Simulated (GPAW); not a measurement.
# GaN: which peaks come from the k-mesh?

GaN in the hexagonal space group P6₃mc; a = 3.180 Å and c = 5.166 Å. Two runs with PBE in GPAW differ in the mesh of k-points alone. The plot shows ε₂ for a field across the optic axis, with Lorentzian lines of 0.24 eV full width.

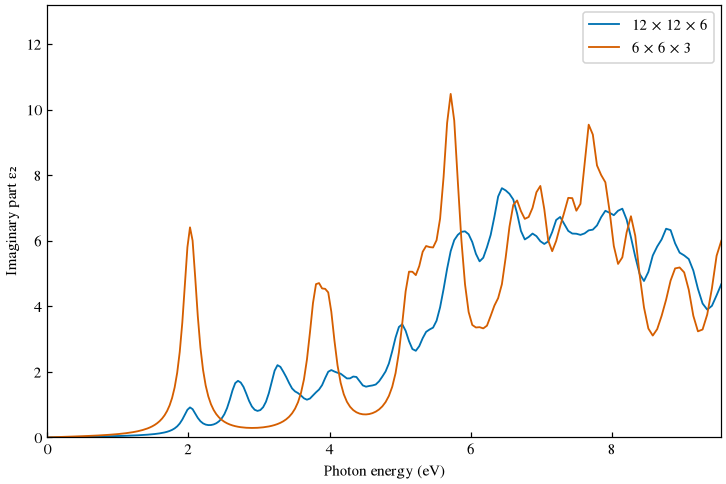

The two curves differ by up to 52 % of the tallest peak. The coarse mesh has peaks at 2.0, 3.8 and 5.7 eV where the fine one gives less than two thirds of the height. With few points each transition shows as a line of its own, so such peaks belong largely to the sampling, not to the crystal. The finer curve still shows ripples too, so it isn't settled either. The dielectric constant ε∞ changes as well, from 6.03 to 5.45.

Unless a measurement is named, the values are calculated.

Wall times in the study that this comes from, which may hold more runs than are used here (GPAW, PBE, GaN, 4 atoms, cutoff 550 eV), all on 1 thread of Arm Neoverse V1, shared host:

| run | k-mesh | local-field cutoff | wall time |
| --- | --- | --- | --- |
| SCF | 9×9×5 | – | 16 s |
| states at fixed density | 6×6×3 | – | 19 s |
| dielectric function | 6×6×3 | 70 eV | 4 s |
| states at fixed density | 12×12×6 | – | 1.8 min |
| dielectric function | 12×12×6 | 70 eV | 14 s |

Each time is that of one step. Some steps read the files of earlier runs, which need not all be listed here.
